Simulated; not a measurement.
**Geometry relaxation, with input and output: YCo2AsN (part 1 of 3)**

System: YCo2AsN (10 atoms in the cell).
Method: DFT PBEsol, scalar-relativistic, plane waves, PAW, spin-polarised.

The structure derives from a Materials Project entry. It belongs to a series of runs on one base structure; here: La -> Y on all its sites, cell and atoms relaxed. Figures and captions count atoms from 1; the log counts them from 0 in places.

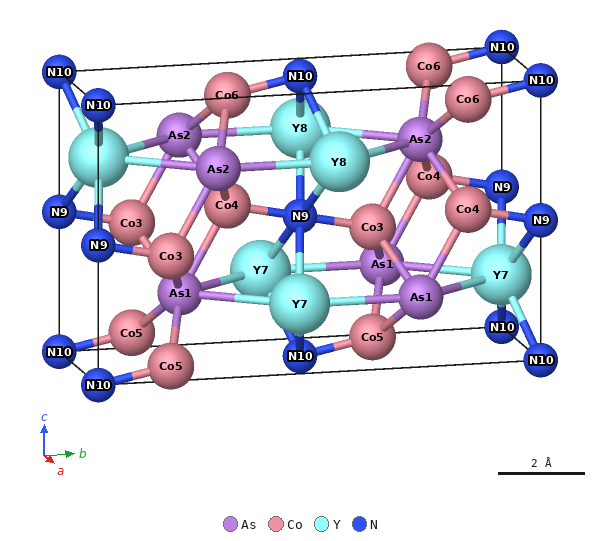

Figure 1. The input geometry (ball-and-stick view of the cell 2 times as large as that of the calculation, set on its symmetry axes, seen slightly off an axis; atoms are numbered from 1 in the order of the input). An atom can appear more than once, as a periodic image.

**Input**
```yaml
crystal:
  lattice:
    - [1.8404999731, -5.3501972592, 0.0]
    - [1.8404999731, 5.3501972592, 0.0]
    - [0.0, 0.0, 6.7174882533]
  atoms:
    - { symbol: As, position: [0.2711910295, 0.7288089705, 0.25] }
    - { symbol: As, position: [0.7288089705, 0.2711910295, 0.75] }
    - { symbol: Co, position: [0.8360348114, 0.1639651886, 0.4467381421], spin: 0.56 }
    - { symbol: Co, position: [0.1639651886, 0.8360348114, 0.5532618579], spin: 0.56 }
    - { symbol: Co, position: [0.8360348114, 0.1639651886, 0.0532618579], spin: 0.56 }
    - { symbol: Co, position: [0.1639651886, 0.8360348114, 0.9467381421], spin: 0.56 }
    - { symbol: "Y", position: [0.5450713949, 0.4549286051, 0.25] }
    - { symbol: "Y", position: [0.4549286051, 0.5450713949, 0.75] }
    - { symbol: "N", position: [0.0, 0.0, 0.5], spin: 0.14 }
    - { symbol: "N", position: [0.0, 0.0, 0.0], spin: 0.14 }
basis:
  ecutwfc: 420
kpoints:
  mp_grid: { grid: [10, 10, 6] }
hamiltonian:
  xc: pbesol
scf:
  occupations: { method: gaussian, width: 0.05 }
  lower_state_search: "off"
output:
  forces: true
  stress: true
  eigenvalues: true
  populations: true
magnetization:
  spin_polarized: true
relax:
  adjacent_minimum: "off"
  f_tol: 0.01
  max_steps: 50
  cell: { stress_tol: 0.1 }
```

Hardware: 8 threads of Arm Neoverse V2, 24 GiB of memory available, shared host.

Command:
```bash
dft run input.yaml --threads 8 --pin off --max-ram 14336MiB --backend cpu --events-out ev --progress --plain --runs-dir out
```

**The program's output**
```
Engine: dft, aarch64-unknown-linux-gnu
Pseudopotentials: kind: paw
Pseudopotential: As, paw, valence charge 15, recommended cutoff 420 eV (normal), As.paw
Pseudopotential: Co, paw, valence charge 17, recommended cutoff 420 eV (normal), Co.paw
Pseudopotential: Y, paw, valence charge 11, recommended cutoff 420 eV (normal), Y.paw
Pseudopotential: N, paw, valence charge 5, recommended cutoff 420 eV (normal), N.paw
Functional definition: PBEsol
  exchange = pbesol_x
  correlation = pbesol_c
Crystal: 10 atoms, lattice volume = 132.295 Å³
Basis set: ecut = 420 eV, 2565 PW (Γ), exchange–correlation on 80×80×90 points (8 copies of the dense FFT grid, shifted against one another)
Bands: 80, of which v1, the nominal top of the filled ones, is band 65 counted from 1 (64 counted from 0)
Symmetry: 8 space group operations
Space group: Cmcm (ITA 63), of the structure as read, at distance tolerance 5.1e-5 Å
Magnetic group: BNS 63.457 (UNI 555), of the structure as read, at distance tolerance 5.1e-5 Å
k-points: 124 of 600
Non-local potential: As, projectors of the file, l = 0: 2, l = 1: 2, l = 2: 3, l = 3: 1
Non-local potential: Co, projectors of the file, l = 0: 3, l = 1: 2, l = 2: 3, l = 3: 1
Non-local potential: Y, projectors of the file, l = 0: 3, l = 1: 2, l = 2: 2, l = 3: 1
Non-local potential: N, projectors of the file, l = 0: 2, l = 1: 2, l = 2: 1
PAW form: soft (Blöchl's): semilocal exchange-correlation on the pseudo side does not see the compensation charge
PAW frozen core: As, regenerated for the run's functional, and the local potential with it (the file was generated under x = pbe(κ = 0.804, μ = 0.2195149727645171), c = pbe(β = 0.06672455060314922))
PAW frozen core: Co, regenerated for the run's functional, and the local potential with it (the file was generated under x = pbe(κ = 0.804, μ = 0.2195149727645171), c = pbe(β = 0.06672455060314922))
PAW frozen core: Y, regenerated for the run's functional, and the local potential with it (the file was generated under x = pbe(κ = 0.804, μ = 0.2195149727645171), c = pbe(β = 0.06672455060314922))
PAW frozen core: N, regenerated for the run's functional, and the local potential with it (the file was generated under x = pbe(κ = 0.804, μ = 0.2195149727645171), c = pbe(β = 0.06672455060314922))
PAW one-centre angular grid: As, 590 points (default); XC on 64 Gauss nodes
PAW one-centre angular grid: Co, 590 points (default); XC on 64 Gauss nodes
PAW one-centre angular grid: Y, 590 points (default); XC on 64 Gauss nodes
PAW one-centre angular grid: N, 110 points (default); XC on 64 Gauss nodes
Initial density: superposition of atomic densities (chi_scale 0.1, normalization cell, long waves kept (reshape's long-wave potential 0.01 eV rms))
Starting moments: Σ|m| = 2.52 μB on 6 of 10 sites
Initial wavefunctions: pseudopotential atomic-orbital guess
Functional: x = pbesol(κ = 0.804, μ = 0.12345679012345678), c = pbesol(β = 0.046)
SCF iter   1: F=—  HF=-38354.358963 eV  |F-HF|=—  |Δ(HF+E_count)|=         —  Δρ=3.30e-2 (↑2.38e-2 ↓3.30e-2)  dr2=4.23e0  dr2_m=7.12e-2  M=2.035 μB ∫|m|=2.150 μB  β_m=0.30  ethr=3.10e-3  ⟨swp⟩=6.0  Hψ=65782  notcnv=0  defer=142
preconditioner: auto → Kerker (q_TF=auto, 2.720 Å⁻¹)  [metal: Δε(μ)=0.001 eV  Ē_g=10.364 eV  σ=0.050 eV  W_gap=0.01  n_scr=52 (ndim 8)  ℏωp=27.8 eV  f_vac=0.000  D(μ)=8.13/eV (n_scr^D=70)]
spin=Collinear: Kerker preconditioning applied to the charge; magnetization (m = ρ↑ − ρ↓) channel mixes plain (no charge-response kernel on spin).
SCF iter   2: F=—  HF=-38353.939187 eV  |F-HF|=—  |Δ(HF+E_count)|=   4.20e-1  Δρ=2.30e-2 (↑1.75e-2 ↓2.30e-2)  dr2=1.08e0  dr2_m=3.73e-2  M=2.221 μB ∫|m|=2.342 μB  β_m=1.00  ethr=3.10e-3  ⟨swp⟩=2.0  Hψ=24509  notcnv=0  defer=2200
SCF iter   3: F=—  HF=-38353.803880 eV  |F-HF|=—  |Δ(HF+E_count)|=   1.35e-1  Δρ=1.19e-2 (↑1.14e-2 ↓1.19e-2)  dr2=7.91e-1  dr2_m=2.20e-3  M=2.249 μB ∫|m|=2.429 μB  β_m=1.00  ethr=8.32e-4  ⟨swp⟩=2.0  Hψ=22741  notcnv=0  defer=2201
SCF iter   4: F=—  HF=-38353.630091 eV  |F-HF|=—  |Δ(HF+E_count)|=   1.74e-1  Δρ=5.17e-3 (↑5.17e-3 ↓4.67e-3)  dr2=9.05e-2  dr2_m=8.37e-3  M=2.357 μB ∫|m|=2.548 μB  β_m=1.00  ethr=6.08e-4  ⟨swp⟩=2.0  Hψ=26350  notcnv=0  defer=2201
SCF iter   5: F=—  HF=-38353.613235 eV  |F-HF|=—  |Δ(HF+E_count)|=   1.69e-2  Δρ=2.41e-3 (↑2.07e-3 ↓2.41e-3)  dr2=2.09e-2  dr2_m=2.43e-3  M=2.420 μB ∫|m|=2.618 μB  β_m=1.00  ethr=6.96e-5  ⟨swp⟩=2.3  Hψ=32505  notcnv=0  defer=2187
SCF iter   6: F=—  HF=-38353.617467 eV  |F-HF|=—  |Δ(HF+E_count)|=   4.23e-3  Δρ=1.80e-3 (↑1.27e-3 ↓1.80e-3)  dr2=9.51e-3  dr2_m=1.50e-3  M=2.468 μB ∫|m|=2.673 μB  β_m=1.00  ethr=1.61e-5  ⟨swp⟩=1.8  Hψ=18976  notcnv=0  defer=2187
SCF iter   7: F=—  HF=-38353.620973 eV  |F-HF|=—  |Δ(HF+E_count)|=   3.51e-3  Δρ=1.31e-3 (↑8.46e-4 ↓1.31e-3)  dr2=1.33e-3  dr2_m=1.02e-3  M=2.506 μB ∫|m|=2.717 μB  β_m=0.30  ethr=7.32e-6  ⟨swp⟩=2.0  Hψ=25793  notcnv=0  defer=2187
Mixer restart at iter 7: flushing history
spin-set hold released at iteration 7 (site moments contracting): the magnetisation degrees of freedom join the quasi-Newton model from the next iteration; the mixer history was flushed
SCF iter   8: F=—  HF=-38353.624811 eV  |F-HF|=—  |Δ(HF+E_count)|=   3.84e-3  Δρ=1.42e-3 (↑1.28e-3 ↓1.42e-3)  dr2=7.01e-4  dr2_m=2.04e-3  M=2.536 μB ∫|m|=2.750 μB  β_m=0.47  ethr=1.02e-6  ⟨swp⟩=2.0  Hψ=21651  notcnv=0  defer=2187
SCF iter   9: F=—  HF=-38353.630511 eV  |F-HF|=—  |Δ(HF+E_count)|=   5.70e-3  Δρ=2.32e-3 (↑1.22e-3 ↓2.32e-3)  dr2=1.41e-3  dr2_m=3.73e-3  M=2.637 μB ∫|m|=2.866 μB  β_m=0.82  ethr=5.39e-7  ⟨swp⟩=2.0  Hψ=34455  notcnv=0  defer=2187
SCF iter  10: F=—  HF=-38353.632529 eV  |F-HF|=—  |Δ(HF+E_count)|=   2.02e-3  Δρ=2.53e-3 (↑2.53e-3 ↓5.51e-4)  dr2=7.75e-3  dr2_m=1.42e-3  M=2.700 μB ∫|m|=2.942 μB  β_m=0.91  ethr=5.39e-7  ⟨swp⟩=2.0  Hψ=35055  notcnv=0  defer=2187
SCF iter  11: F=—  HF=-38353.632336 eV  |F-HF|=—  |Δ(HF+E_count)|=   1.93e-4  Δρ=6.96e-4 (↑4.16e-4 ↓6.96e-4)  dr2=6.11e-4  dr2_m=2.01e-4  M=2.763 μB ∫|m|=3.019 μB  β_m=0.76  ethr=5.39e-7  ⟨swp⟩=2.0  Hψ=34584  notcnv=0  defer=2187
SCF iter  12: F=—  HF=-38353.632258 eV  |F-HF|=—  |Δ(HF+E_count)|=   7.81e-5  Δρ=4.73e-4 (↑1.45e-4 ↓4.73e-4)  dr2=3.50e-4  dr2_m=4.46e-5  M=2.785 μB ∫|m|=3.045 μB  β_m=0.81  ethr=4.70e-7  ⟨swp⟩=2.0  Hψ=29242  notcnv=0  defer=2187
SCF iter  13: F=—  HF=-38353.632215 eV  |F-HF|=—  |Δ(HF+E_count)|=   4.29e-5  Δρ=9.10e-5 (↑2.91e-5 ↓9.10e-5)  dr2=1.61e-5  dr2_m=1.43e-6  M=2.793 μB ∫|m|=3.056 μB  β_m=0.72  ethr=2.69e-7  ⟨swp⟩=1.8  Hψ=20401  notcnv=0  defer=2187
SCF iter  14: F=—  HF=-38353.632267 eV  |F-HF|=—  |Δ(HF+E_count)|=   5.20e-5  Δρ=3.17e-5 (↑3.01e-5 ↓3.17e-5)  dr2=3.01e-6  dr2_m=3.90e-8  M=2.794 μB ∫|m|=3.058 μB  β_m=0.86  ethr=1.24e-8  ⟨swp⟩=2.0  Hψ=24238  notcnv=0  defer=2187
SCF iter  15: F=—  HF=-38353.632267 eV  |F-HF|=—  |Δ(HF+E_count)|=   4.01e-8  Δρ=1.89e-5 (↑1.89e-5 ↓1.60e-5)  dr2=9.46e-7  dr2_m=8.86e-9  M=2.794 μB ∫|m|=3.058 μB  β_m=0.77  ethr=2.31e-9  ⟨swp⟩=1.0  Hψ=17705  notcnv=0  defer=2187
SCF iter  16: F=—  HF=-38353.632267 eV  |F-HF|=—  |Δ(HF+E_count)|=   1.35e-7  Δρ=5.92e-6 (↑2.50e-6 ↓5.92e-6)  dr2=1.07e-7  dr2_m=4.60e-9  M=2.794 μB ∫|m|=3.058 μB  β_m=0.89  ethr=7.28e-10  ⟨swp⟩=2.0  Hψ=23461  notcnv=0  defer=2187
iter 17 did not close the SCF: its close was put off until two iterations running show no level that it waits for move by more than its bar (scf_convergence_deferred on its scf_iter line)
SCF iter  17: F=-38353.632267 eV  HF=-38353.632267 eV  |F-HF|=4.49e-8  |Δ(HF+E_count)|=   4.47e-9  Δρ=3.87e-6 (↑2.93e-6 ↓3.87e-6)  dr2=5.22e-8  dr2_m=3.31e-10  M=2.794 μB ∫|m|=3.058 μB  β_m=0.91  ethr=7.69e-11  ⟨swp⟩=8.6  Hψ=72912  notcnv=0
iter 18 did not close the SCF: its close was put off until two iterations running show no level that it waits for move by more than its bar (scf_convergence_deferred on its scf_iter line)
SCF iter  18: F=-38353.632267 eV  HF=-38353.632267 eV  |F-HF|=1.04e-9  |Δ(HF+E_count)|=   5.94e-9  Δρ=5.65e-7 (↑2.89e-7 ↓5.65e-7)  dr2=1.17e-9  dr2_m=7.32e-11  M=2.794 μB ∫|m|=3.058 μB  β_m=0.85  ethr=4.01e-11  ⟨swp⟩=2.0  Hψ=56074  notcnv=0
SCF iter  19: F=-38353.632267 eV  HF=-38353.632267 eV  |F-HF|=6.55e-11  |Δ(HF+E_count)|=  2.04e-10  Δρ=1.53e-7 (↑1.23e-7 ↓1.53e-7)  dr2=5.39e-11  dr2_m=2.91e-12  M=2.794 μB ∫|m|=3.058 μB  ethr=1.00e-12  ⟨swp⟩=1.0  Hψ=49988  notcnv=0
SCF 1 converged in 19 iterations: F = -38353.632267 eV  dr2 = 5.39e-11
  greatest PAW one-centre occupation: 1.001 electrons in one spin orbital (limit 2), on the Co atom at site 5 (counted from 0), in its partial waves of l = 1
relax step   1: F+E_penalty+E_count = -38353.63226708 eV  Δ(F+E_penalty+E_count) = +0.000e0 eV  max|allowed force component| = 3.919e-1 eV/Å  Δτ_max = 0.0000 Å  P = -4.308 GPa  Ω = 132.295 Å³  (19 SCF iters, dr2 threshold 1.00e-7 eV, accepted)
Crystal: 10 atoms, lattice volume = 128.847 Å³
Basis set: ecut = 420 eV, 2529 PW (Γ), exchange–correlation on 80×80×90 points (8 copies of the dense FFT grid, shifted against one another)
Initial density: handed on by an earlier stage of this run
Starting moments: Σ|m| = 2.52 μB on 6 of 10 sites; this step starts from the density that it was given
Initial wavefunctions: those handed on with the density
iter 1 solved again at ethr=6.26e-4 eV; its pass at ethr=3.10e-3 eV (dr2=8.14e-1 eV) is discarded
```

Run time: the PBEsol cell relaxation behind this (10 atoms in its input) took 3.8 min of wall time on 8 threads of Arm Neoverse V2. The machine was shared, and the program was a development build.
